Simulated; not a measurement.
# Energy along a hop: V_O in B₂O₃

An O vacancy in B₂O₃ (Cmc2₁), in a supercell of 120 atoms with charge +2. A path for an O atom between two relaxed sites was found by the nudged elastic band method with three images, the highest of which climbs to the saddle (PBEsol). Points are images; the line only guides the eye.

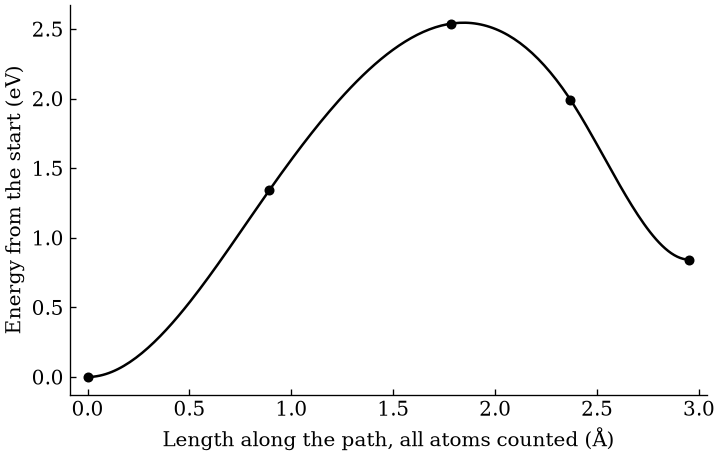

The barrier is 2.54 eV forwards and 1.70 eV back; the end lies 0.84 eV above the start. At the highest image the moving O atom is 1.27 Å from its nearest neighbour, a B atom, against 1.36 Å at the start. With an assumed attempt frequency of 10¹³ per second, that means practically no hops at 600 K. No image-charge correction is applied; it largely cancels along a path at fixed charge.

Values given without a source come from calculations.

The run (nudged elastic band, PBEsol, B48O71, 119 atoms, charge +2, k-mesh 1×1×1, cutoff 420 eV) took 17 min on 4 threads of Arm Neoverse V1, shared host.
